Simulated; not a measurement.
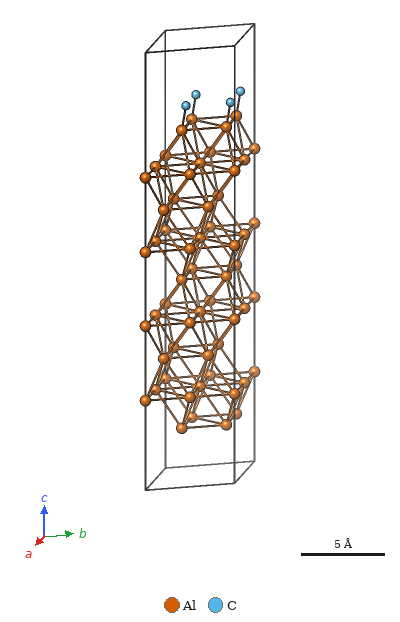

*The input geometry (ball-and-stick view of the 2 × 2 repeat of the cell, with the vacuum cut short, seen slightly off an axis). An atom can appear more than once, as a periodic image.*

**Geometry relaxation, with input and output: Al9C (part 1 of 2)**

Al9C (slab, 10 atoms in the cell), computed with DFT PBEsol, scalar-relativistic, plane waves, PAW, PAW set soft_1, no spin polarisation.

The structure derives from a Materials Project entry. The input holds or restrains some coordinates. Forces given for the steps count only the free coordinates.

### The input
```yaml
crystal:
  lattice:
    - [2.8360890835, 0.0, 0.0]
    - [-1.4180445418, 2.4561251937, 0.0]
    - [0.0, 0.0, 34.1378328992]
  atoms:
    - { symbol: Al, position: [0.3333333333, 0.6666666667, 0.117172054] }
    - { symbol: Al, position: [0.0, 0.0, 0.1854391542] }
    - { symbol: Al, position: [0.6666666667, 0.3333333333, 0.2537062546] }
    - { symbol: Al, position: [0.0, 0.0, 0.3219733548] }
    - { symbol: Al, position: [0.3333333333, 0.6666666667, 0.389666117] }
    - { symbol: Al, position: [0.0, 0.0, 0.4573304552] }
    - { symbol: Al, position: [0.6666666667, 0.3333333333, 0.5260691483] }
    - { symbol: Al, position: [0.0, 0.0, 0.5941774963] }
    - { symbol: Al, position: [0.3333333333, 0.6666666667, 0.6631303447] }
    - { symbol: C, position: [0.6666666667, 0.8333333333, 0.7139585288] }
basis:
  ecutwfc: 420
kpoints:
  mp_grid: { grid: [12, 12, 1] }
hamiltonian:
  xc: pbesol
  pseudopotentials: { kind: paw, paw: { folder: soft_1 } }
scf:
  occupations: { method: gaussian, width: 0.1 }
output:
  forces: true
  eigenvalues: true
relax:
  adjacent_minimum: "off"
  f_tol: 0.025
  max_steps: 16
  constraints: [{ sites: [0, 1, 2, 3, 4, 5, 6, 7, 8] }, { sites: [9], fix: xy }]
efield:
  axis: 3
  dipole_correction: true
  ramp_width: 0.04
```

Run on 1 thread of Arm Neoverse V2, 24 GiB of memory available, shared host.

Launch command:
```bash
dft run input.yaml --threads 1 --pin off --max-ram 3072MiB --backend cpu --events-out ev --progress --plain --runs-dir out
```

### What the program printed
```
Warning: [file] the record states the generating functional pbe (its physics header spells it `PBE`), which answers neither for hamiltonian.xc's functional nor for the pbesol family's — results may be inconsistent (PPs are generated against a specific XC)
Warning: [file] the record states the generating functional pbe (its physics header spells it `PBE`), which answers neither for hamiltonian.xc's functional nor for the pbesol family's — results may be inconsistent (PPs are generated against a specific XC)
Engine: dft, aarch64-unknown-linux-gnu
Pseudopotentials: kind: paw
Pseudopotential: Al, paw, valence charge 3, recommended cutoff 420 eV (normal), [file]
Pseudopotential: C, paw, valence charge 4, recommended cutoff 420 eV (normal), [file]
Functional definition: PBEsol
  exchange = pbesol_x
  correlation = pbesol_c
Crystal: 10 atoms, lattice volume = 237.797 Å³
Basis set: ecut = 420 eV, 4675 PW (Γ), exchange–correlation on 40×40×480 points (8 copies of the dense FFT grid, shifted against one another)
Bands: 26, of which v1, the nominal top of the filled ones, is band 16 counted from 1 (15 counted from 0)
Symmetry: 2 space group operations
Space group: Cm (ITA 8), of the structure as read, at distance tolerance 6.2e-5 Å
k-points: 43 of 144 (time reversal used)
Non-local potential: Al, projectors of the file, l = 0: 2, l = 1: 2, l = 2: 1
Non-local potential: C, projectors of the file, l = 0: 2, l = 1: 2, l = 2: 1
PAW form: soft (Blöchl's): semilocal exchange-correlation on the pseudo side does not see the compensation charge
PAW frozen core: Al, regenerated for the run's functional, and the local potential with it (the file was generated under x = pbe(κ = 0.804, μ = 0.2195149727645171), c = pbe(β = 0.06672455060314922))
PAW frozen core: C, regenerated for the run's functional, and the local potential with it (the file was generated under x = pbe(κ = 0.804, μ = 0.2195149727645171), c = pbe(β = 0.06672455060314922))
PAW one-centre angular grid: Al, 110 points (default); XC on 64 Gauss nodes
PAW one-centre angular grid: C, 110 points (default); XC on 64 Gauss nodes
Initial density: superposition of atomic densities (neutral atoms: chi_scale 0, normalization atom)
Initial wavefunctions: pseudopotential atomic-orbital guess
Functional: x = pbesol(κ = 0.804, μ = 0.12345679012345678), c = pbesol(β = 0.046)
SCF iter   1: F=—  HF=-4963.081912 eV  |F-HF|=—  |Δ(HF+E_count)|=         —  Δρ=2.85e-2  dr2=2.06e1  ethr=3.10e-3  p=-0.000 e·Å  D=-1.10e-7 V/Å  ΔV_dip=0.00 eV  dr2_dipole=3.50e1  V_vac-E_F(+/−)=7.18/7.18 eV  ⟨swp⟩=9.7  Hψ=7657  notcnv=0  defer=5
efield: sawtooth ramp at fractional position 0.8956 (placed from the atoms, in the widest stretch of the axis that holds none; the zero of the levels goes with the place), width 0.0400; the density the first Hamiltonian is built on has a dipole p = -0.000 e·Å; the dipole correction subtracts the counter field D = -1.10e-7 V/Å, which shifts the + side's vacuum level by +0.00 eV against the − side's; the planar-averaged density in the ramp window peaks in size at 1.1e-6 e/Å³
preconditioner: auto → LDOS  [metal: Δε(μ)=0.019 eV  Ē_g=7.247 eV  σ=0.100 eV  W_gap=0.10  n_scr=20 (ndim 8)  ℏωp=13.4 eV  f_vac=0.278  D(μ)=3.60/eV (n_scr^D=16)  β→1.0]
SCF iter   2: F=—  HF=-4962.429314 eV  |F-HF|=—  |Δ(HF+E_count)|=   6.53e-1  Δρ=1.51e-2  dr2=1.32e1  ethr=3.10e-3  p=-0.225 e·Å  D=-1.71e-1 V/Å  ΔV_dip=5.84 eV  dr2_dipole=2.45e1  V_vac-E_F(+/−)=7.62/1.78 eV  ⟨swp⟩=4.7  Hψ=2932  notcnv=0  defer=161
SCF iter   3: F=—  HF=-4962.023071 eV  |F-HF|=—  |Δ(HF+E_count)|=   4.06e-1  Δρ=3.05e-3  dr2=2.08e-1  ethr=3.10e-3  p=-0.108 e·Å  D=-8.24e-2 V/Å  ΔV_dip=2.81 eV  dr2_dipole=2.78e-1  V_vac-E_F(+/−)=7.23/4.42 eV  ⟨swp⟩=3.7  Hψ=2155  notcnv=0  defer=162
SCF iter   4: F=—  HF=-4962.011998 eV  |F-HF|=—  |Δ(HF+E_count)|=   1.11e-2  Δρ=5.45e-4  dr2=2.64e-3  ethr=6.70e-4  p=-0.122 e·Å  D=-9.27e-2 V/Å  ΔV_dip=3.17 eV  dr2_dipole=2.51e-3  V_vac-E_F(+/−)=7.23/4.06 eV  ⟨swp⟩=2.3  Hψ=1625  notcnv=0  defer=164
SCF iter   5: F=—  HF=-4962.011377 eV  |F-HF|=—  |Δ(HF+E_count)|=   6.21e-4  Δρ=1.58e-4  dr2=1.50e-3  ethr=8.51e-6  p=-0.123 e·Å  D=-9.37e-2 V/Å  ΔV_dip=3.20 eV  dr2_dipole=2.69e-3  V_vac-E_F(+/−)=7.22/4.02 eV  ⟨swp⟩=2.2  Hψ=1735  notcnv=0  defer=164
SCF iter   6: F=—  HF=-4962.011357 eV  |F-HF|=—  |Δ(HF+E_count)|=   2.07e-5  Δρ=3.38e-5  dr2=1.88e-5  ethr=4.84e-6  p=-0.122 e·Å  D=-9.30e-2 V/Å  ΔV_dip=3.17 eV  dr2_dipole=6.57e-9  V_vac-E_F(+/−)=7.21/4.04 eV  ⟨swp⟩=1.0  Hψ=958  notcnv=0  defer=164
SCF iter   7: F=-4962.011353 eV  HF=-4962.011359 eV  |F-HF|=6.27e-6  |Δ(HF+E_count)|=   2.41e-6  Δρ=1.81e-5  dr2=3.90e-6  ethr=5.04e-8  p=-0.122 e·Å  D=-9.27e-2 V/Å  ΔV_dip=3.16 eV  dr2_dipole=3.45e-6  V_vac-E_F(+/−)=7.21/4.04 eV  ⟨swp⟩=20.1  Hψ=8242  notcnv=0
SCF 1 converged in 7 iterations: F = -4962.011353 eV  dr2 = 3.90e-6
  greatest PAW one-centre occupation: 0.748 electrons in one spin orbital (limit 2), on the C atom at site 9 (counted from 0), in its partial waves of l = 0
relax step   1: F+E_penalty+E_count = -4962.01135271 eV  Δ(F+E_penalty+E_count) = +0.000e0 eV  max|allowed force component| = 2.373e-1 eV/Å  Δτ_max = 0.0000 Å  (7 SCF iters, dr2 threshold 1.56e-5 eV, accepted)
Initial density: handed on by an earlier stage of this run
Initial wavefunctions: those handed on with the density
iter 1 solved again at ethr=1.31e-4 eV; its pass at ethr=3.10e-3 eV (dr2=4.05e-2 eV) is discarded
SCF iter   1: F=—  HF=-4962.013660 eV  |F-HF|=—  |Δ(HF+E_count)|=         —  Δρ=8.52e-4  dr2=4.03e-2  ethr=1.31e-4  p=-0.122 e·Å  D=-9.27e-2 V/Å  ΔV_dip=3.16 eV  dr2_dipole=4.25e-2  V_vac-E_F(+/−)=7.20/4.04 eV  ⟨swp⟩=1.0  Hψ=3269  notcnv=0  defer=13
efield: sawtooth ramp at fractional position 0.8956 (handed on by an earlier solve), width 0.0400; the density the first Hamiltonian is built on has a dipole p = -0.122 e·Å; the dipole correction subtracts the counter field D = -9.27e-2 V/Å, which shifts the + side's vacuum level by +3.16 eV against the − side's; the planar-averaged density in the ramp window peaks in size at 2.5e-6 e/Å³
preconditioner: auto → LDOS  [metal: Δε(μ)=0.051 eV  Ē_g=7.120 eV  σ=0.100 eV  W_gap=0.28  n_scr=20 (ndim 8)  ℏωp=13.4 eV  f_vac=0.287  D(μ)=4.67/eV (n_scr^D=20)  β→1.0]
SCF iter   2: F=—  HF=-4962.013245 eV  |F-HF|=—  |Δ(HF+E_count)|=   4.15e-4  Δρ=1.88e-4  dr2=6.18e-4  ethr=1.30e-4  p=-0.121 e·Å  D=-9.19e-2 V/Å  ΔV_dip=3.14 eV  dr2_dipole=7.41e-4  V_vac-E_F(+/−)=7.19/4.05 eV  ⟨swp⟩=1.0  Hψ=967  notcnv=0  defer=13
SCF iter   3: F=—  HF=-4962.013238 eV  |F-HF|=—  |Δ(HF+E_count)|=   6.67e-6  Δρ=5.52e-5  dr2=4.83e-5  ethr=2.00e-6  p=-0.121 e·Å  D=-9.22e-2 V/Å  ΔV_dip=3.15 eV  dr2_dipole=3.05e-5  V_vac-E_F(+/−)=7.19/4.04 eV  ⟨swp⟩=2.0  Hψ=1412  notcnv=0  defer=13
iter 4 did not close the SCF: its close was put off until two iterations running show no level that it waits for move by more than its bar (scf_convergence_deferred on its scf_iter line)
SCF iter   4: F=-4962.013233 eV  HF=-4962.013234 eV  |F-HF|=1.47e-6  |Δ(HF+E_count)|=   3.94e-6  Δρ=1.83e-5  dr2=1.85e-6  ethr=1.14e-8  p=-0.121 e·Å  D=-9.23e-2 V/Å  ΔV_dip=3.15 eV  dr2_dipole=5.40e-7  V_vac-E_F(+/−)=7.19/4.04 eV  ⟨swp⟩=10.9  Hψ=6983  notcnv=0
SCF iter   5: F=-4962.013235 eV  HF=-4962.013235 eV  |F-HF|=1.18e-7  |Δ(HF+E_count)|=   4.08e-7  Δρ=5.29e-6  dr2=2.07e-7  ethr=5.96e-9  p=-0.121 e·Å  D=-9.23e-2 V/Å  ΔV_dip=3.15 eV  dr2_dipole=3.92e-8  V_vac-E_F(+/−)=7.19/4.04 eV  ⟨swp⟩=4.9  Hψ=4245  notcnv=0
SCF 2 converged in 5 iterations: F = -4962.013235 eV  dr2 = 2.07e-7
  greatest PAW one-centre occupation: 0.749 electrons in one spin orbital (limit 2), on the C atom at site 9 (counted from 0), in its partial waves of l = 0
relax step   2: F+E_penalty+E_count = -4962.01323469 eV  Δ(F+E_penalty+E_count) = -1.882e-3 eV  max|allowed force component| = 1.377e-1 eV/Å  Δτ_max = 0.0100 Å  (5 SCF iters, dr2 threshold 3.52e-6 eV, accepted)
SCF iter   1: F=—  HF=-4962.015066 eV  |F-HF|=—  |Δ(HF+E_count)|=         —  Δρ=1.23e-3  dr2=8.20e-2  ethr=2.57e-3  p=-0.121 e·Å  D=-9.23e-2 V/Å  ΔV_dip=3.15 eV  dr2_dipole=8.70e-2  V_vac-E_F(+/−)=7.18/4.03 eV  ⟨swp⟩=1.0  Hψ=1808  notcnv=0  defer=9
efield: sawtooth ramp at fractional position 0.8956 (handed on by an earlier solve), width 0.0400; the density the first Hamiltonian is built on has a dipole p = -0.121 e·Å; the dipole correction subtracts the counter field D = -9.23e-2 V/Å, which shifts the + side's vacuum level by +3.15 eV against the − side's; the planar-averaged density in the ramp window peaks in size at 2.4e-6 e/Å³
preconditioner: auto → LDOS  [metal: Δε(μ)=0.039 eV  Ē_g=7.116 eV  σ=0.100 eV  W_gap=0.21  n_scr=20 (ndim 8)  ℏωp=13.4 eV  f_vac=0.287  D(μ)=4.71/eV (n_scr^D=20)  β→1.0]
SCF iter   2: F=—  HF=-4962.014240 eV  |F-HF|=—  |Δ(HF+E_count)|=   8.25e-4  Δρ=2.56e-4  dr2=9.31e-4  ethr=2.65e-4  p=-0.120 e·Å  D=-9.12e-2 V/Å  ΔV_dip=3.12 eV  dr2_dipole=1.12e-3  V_vac-E_F(+/−)=7.17/4.05 eV  ⟨swp⟩=1.0  Hψ=1464  notcnv=0  defer=25
SCF iter   3: F=—  HF=-4962.014220 eV  |F-HF|=—  |Δ(HF+E_count)|=   2.05e-5  Δρ=7.74e-5  dr2=8.81e-5  ethr=3.00e-6  p=-0.121 e·Å  D=-9.17e-2 V/Å  ΔV_dip=3.13 eV  dr2_dipole=5.19e-5  V_vac-E_F(+/−)=7.17/4.04 eV  ⟨swp⟩=2.3  Hψ=1533  notcnv=0  defer=25
SCF iter   4: F=—  HF=-4962.014214 eV  |F-HF|=—  |Δ(HF+E_count)|=   5.67e-6  Δρ=2.53e-5  dr2=4.01e-6  ethr=2.84e-7  p=-0.121 e·Å  D=-9.18e-2 V/Å  ΔV_dip=3.13 eV  dr2_dipole=1.29e-6  V_vac-E_F(+/−)=7.18/4.04 eV  ⟨swp⟩=1.3  Hψ=1107  notcnv=0  defer=25
SCF iter   5: F=-4962.014215 eV  HF=-4962.014215 eV  |F-HF|=2.73e-7  |Δ(HF+E_count)|=   9.71e-7  Δρ=5.97e-6  dr2=3.36e-7  ethr=3.82e-9  p=-0.121 e·Å  D=-9.19e-2 V/Å  ΔV_dip=3.14 eV  dr2_dipole=1.01e-7  V_vac-E_F(+/−)=7.18/4.04 eV  ⟨swp⟩=12.6  Hψ=6660  notcnv=0
SCF 3 converged in 5 iterations: F = -4962.014215 eV  dr2 = 3.36e-7
relax step   3: F+E_penalty+E_count = -4962.01421488 eV  Δ(F+E_penalty+E_count) = -9.802e-4 eV  max|allowed force component| = 3.500e-3 eV/Å  Δτ_max = 0.0141 Å  (5 SCF iters, dr2 threshold 1.18e-6 eV, accepted)
iter 1 solved again at ethr=9.81e-10 eV; its pass at ethr=3.10e-3 eV (dr2=3.04e-7 eV) is discarded
SCF iter   1: F=—  HF=-4962.014214 eV  |F-HF|=—  |Δ(HF+E_count)|=         —  Δρ=6.02e-6  dr2=3.02e-7  ethr=9.81e-10  p=-0.121 e·Å  D=-9.19e-2 V/Å  ΔV_dip=3.14 eV  dr2_dipole=6.54e-8  V_vac-E_F(+/−)=7.18/4.04 eV  ⟨swp⟩=1.0  Hψ=3268  notcnv=0
efield: sawtooth ramp at fractional position 0.8956 (handed on by an earlier solve), width 0.0400; the density the first Hamiltonian is built on has a dipole p = -0.121 e·Å; the dipole correction subtracts the counter field D = -9.19e-2 V/Å, which shifts the + side's vacuum level by +3.14 eV against the − side's; the planar-averaged density in the ramp window peaks in size at 2.4e-6 e/Å³
preconditioner: auto → LDOS  [metal: Δε(μ)=0.050 eV  Ē_g=7.117 eV  σ=0.100 eV  W_gap=0.27  n_scr=20 (ndim 8)  ℏωp=13.4 eV  f_vac=0.287  D(μ)=4.64/eV (n_scr^D=20)  β→1.0]
SCF iter   2: F=-4962.014215 eV  HF=-4962.014215 eV  |F-HF|=8.64e-8  |Δ(HF+E_count)|=   1.65e-6  Δρ=3.21e-6  dr2=7.33e-8  ethr=3.23e-10  p=-0.121 e·Å  D=-9.19e-2 V/Å  ΔV_dip=3.14 eV  dr2_dipole=5.57e-8  V_vac-E_F(+/−)=7.18/4.04 eV  ⟨swp⟩=5.2  Hψ=5312  notcnv=0
SCF 4 converged in 2 iterations: F = -4962.014215 eV  dr2 = 7.33e-8
relax step   4: F+E_penalty+E_count = -4962.01421512 eV  Δ(F+E_penalty+E_count) = -2.434e-7 eV  max|allowed force component| = 3.501e-3 eV/Å  Δτ_max = 0.0000 Å  (2 SCF iters, accepted)
```

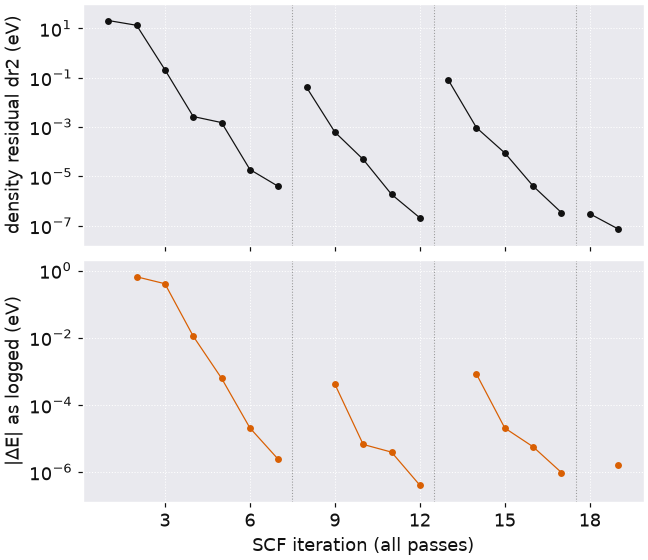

*Convergence of the self-consistent field: density residual dr2 and size of the energy change against the SCF iteration. The dotted lines part the SCF passes of the relaxation: geometry steps, rejected trials and re-solves on a re-selected basis.*

The passes take 7, 5, 5 and 2 iterations.

Time and hardware: the PBEsol relaxation behind this (10 atoms in its input) took 86 s (wall time) on one thread of Arm Neoverse V2. The machine was shared, and the program was a development build.
